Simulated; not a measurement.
# Run report: Cr$_{3}$GeN, single-point calculation (part 1 of 2)

- system: Cr$_{3}$GeN (P-42₁m, 10 atoms in the cell)
- method: DFT LDA, scalar-relativistic, plane waves, PAW, spin-polarised

The structure derives from an entry of the Crystallography Open Database. Figures and captions count atoms from 1; the log counts them from 0 in places.

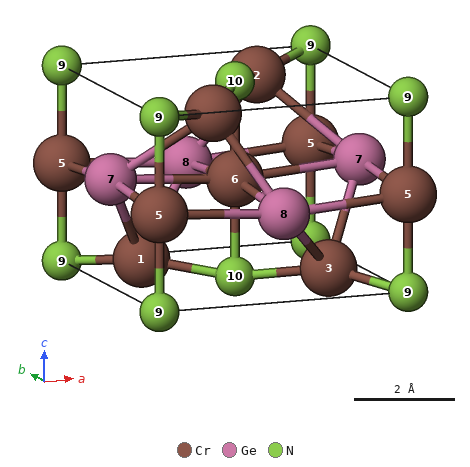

The structure (ball-and-stick view of the cell of the calculation, seen slightly off an axis; atoms are numbered from 1 in the order of the input). An atom can appear more than once, as a periodic image.

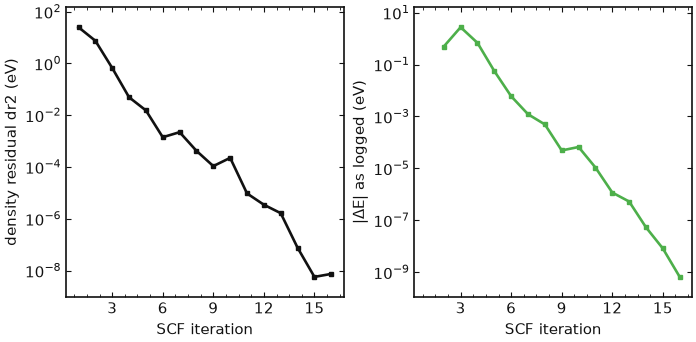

Convergence of the self-consistent field: density residual dr2 and size of the energy change against the SCF iteration. The residual comes down, with one marked jump up, by a factor of about 2, at step 10.

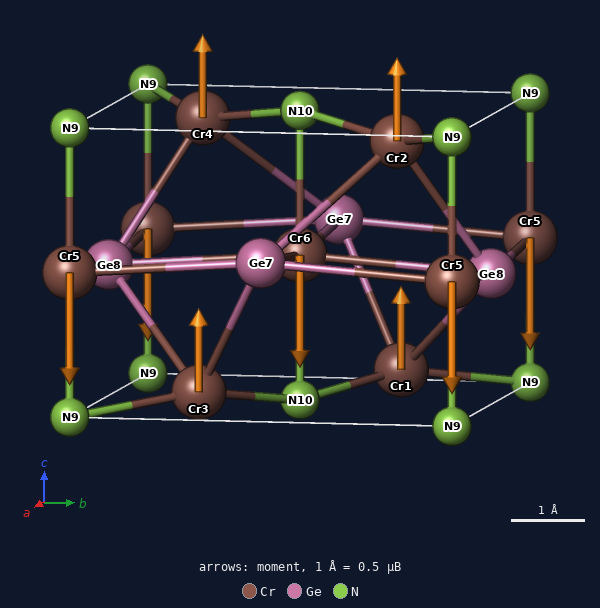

Magnetic moments of the sites as orange arrows (ball-and-stick view of the cell of the calculation, seen slightly off an axis; atoms are numbered from 1 in the order of the input); small moments hardly show. The run is collinear, so the axis drawn is arbitrary. Site moments: Cr5, Cr6 (−0.78 μB); Cr1, Cr2, Cr3, Cr4 (0.59 μB). They are counted near the atoms and needn't add up to the moment of the cell.

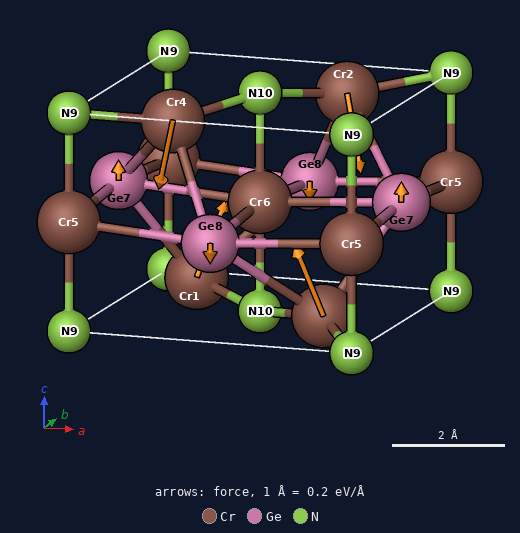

Forces on the atoms as orange arrows (ball-and-stick view of the cell of the calculation, seen slightly off an axis; atoms are numbered from 1 in the order of the input). The largest act on Cr1, Cr2, Cr3, Cr4 (0.30 eV/Å). The geometry is not a stationary point of this energy.

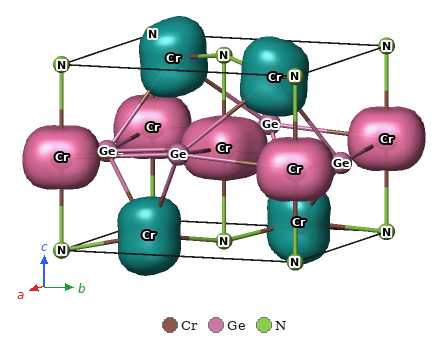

Isosurfaces of the spin density (up minus down) at +0.08 (teal) and −0.08 e/Å³ (pink), seen slightly off an axis. Sticks mark near contacts. The outline is the cell set on symmetry axes of the magnetic structure. The spin density sits on Cr: +0.6 μB (×4) and −0.8 μB (×2) in one cell of 10 atoms: ferrimagnetic. The cell of the calculation (10 atoms) carries 1.0 μB net. Core electrons are frozen (PAW), so the fields are smoothed inside the atomic spheres.

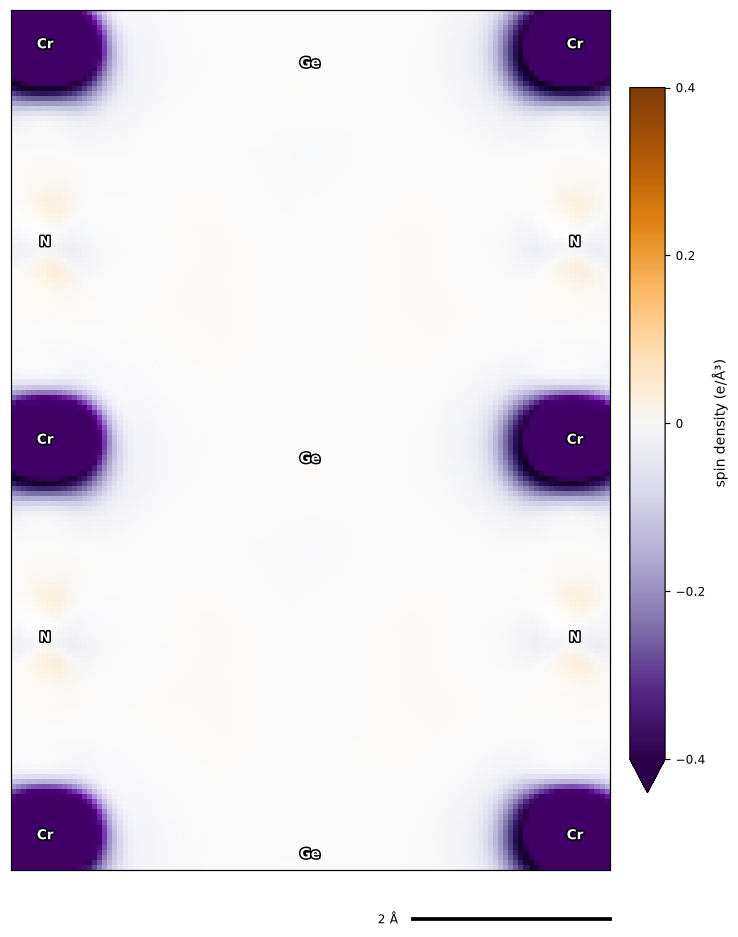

Magnetisation density (up minus down) on the (010) plane of the conventional cell of the magnetic structure. Atoms in the plane: Cr, Ge and N. The spin density sits on Cr: +0.6 μB (×4) and −0.8 μB (×2) in one cell of 10 atoms: ferrimagnetic. The cell of the calculation (10 atoms) carries 1.0 μB net.

The input that produced these results follows, with the program's output.

### Input
```yaml
crystal:
  lattice:
    - [5.375, 0.0, 0.0]
    - [0.0, 5.375, 0.0]
    - [0.0, 0.0, 4.012]
  atoms:
    - { symbol: Cr, position: [0.2041, 0.7041, 0.0655], spin: 0.96 }
    - { symbol: Cr, position: [0.7041, 0.7959, 0.9345], spin: 0.96 }
    - { symbol: Cr, position: [0.7959, 0.2959, 0.0655], spin: 0.96 }
    - { symbol: Cr, position: [0.2959, 0.2041, 0.9345], spin: 0.96 }
    - { symbol: Cr, position: [0.0, 0.0, 0.5], spin: -1.33 }
    - { symbol: Cr, position: [0.5, 0.5, 0.5], spin: -1.33 }
    - { symbol: Ge, position: [0.0, 0.5, 0.548], spin: -0.01 }
    - { symbol: Ge, position: [0.5, 0.0, 0.452], spin: -0.01 }
    - { symbol: "N", position: [0.0, 0.0, 0.0], spin: -0.02 }
    - { symbol: "N", position: [0.5, 0.5, 0.0], spin: -0.02 }
magnetization:
  spin_polarized: true
basis:
  ecutwfc: 420
  fft_grid_basis: typed
kpoints:
  mp_grid: { grid: [6, 6, 6] }
hamiltonian:
  xc: lda
  pseudopotentials: { kind: paw }
scf:
  occupations: { method: gaussian, width: 0.05 }
output:
  forces: true
  stress: true
  eigenvalues: true
  bader: true
  write_density: true
  volumetric_format: npy
  populations: true
```

Launch command:
```bash
dft run input.yaml --threads 2 --pin off --max-ram 4096MiB --backend cpu --events-out ev --progress --plain --runs-dir out
```

### Log
```
Engine: dft, aarch64-unknown-linux-gnu
Pseudopotentials: kind: paw
Pseudopotential: Cr, paw, valence charge 14, recommended cutoff 420 eV (normal), Cr.paw
Pseudopotential: Ge, paw, valence charge 14, recommended cutoff 420 eV (normal), Ge.paw
Pseudopotential: N, paw, valence charge 5, recommended cutoff 420 eV (normal), N.paw
Functional definition: SPW92
  exchange = slater_x
  correlation = pw_c
Crystal: 10 atoms, lattice volume = 115.909 Å³
Basis set: ecut = 420 eV, 2229 PW (Γ)
Bands: 78, of which v1, the nominal top of the filled ones, is band 61 counted from 1 (60 counted from 0)
Symmetry: 8 space group operations
Space group: P-421m (ITA 113), of the structure as read, at distance tolerance 4.9e-5 Å
Magnetic group: BNS 113.267 (UNI 927), of the structure as read, at distance tolerance 4.9e-5 Å
k-points: 40 of 216 (time reversal used)
Non-local potential: Cr, projectors of the file, l = 0: 3, l = 1: 2, l = 2: 3, l = 3: 1
Non-local potential: Ge, projectors of the file, l = 0: 2, l = 1: 2, l = 2: 3, l = 3: 1
Non-local potential: N, projectors of the file, l = 0: 2, l = 1: 2, l = 2: 1
PAW form: soft (Blöchl's): semilocal exchange-correlation on the pseudo side does not see the compensation charge
PAW frozen core: Cr, regenerated for the run's functional, and the local potential with it (the file was generated under x = pbe(κ = 0.804, μ = 0.2195149727645171), c = pbe(β = 0.06672455060314922))
PAW frozen core: Ge, regenerated for the run's functional, and the local potential with it (the file was generated under x = pbe(κ = 0.804, μ = 0.2195149727645171), c = pbe(β = 0.06672455060314922))
PAW frozen core: N, regenerated for the run's functional, and the local potential with it (the file was generated under x = pbe(κ = 0.804, μ = 0.2195149727645171), c = pbe(β = 0.06672455060314922))
PAW one-centre angular grid: Cr, 590 points (default); XC on 64 Gauss nodes
PAW one-centre angular grid: Ge, 590 points (default); XC on 64 Gauss nodes
PAW one-centre angular grid: N, 110 points (default); XC on 64 Gauss nodes
Initial density: superposition of atomic densities (chi_scale 0.1, normalization cell, long waves kept (reshape's long-wave potential 0.02 eV rms))
Starting moments: Σ|m| = 6.56 μB on 10 of 10 sites
Initial wavefunctions: pseudopotential atomic-orbital guess
Functional: x = slater, c = lda
```

The run behind this (10 atoms in its input) took 4.3 min on 2 threads of Arm Neoverse N1, with a peak memory of 0.78 GiB. The host was shared, and the program was a development build.
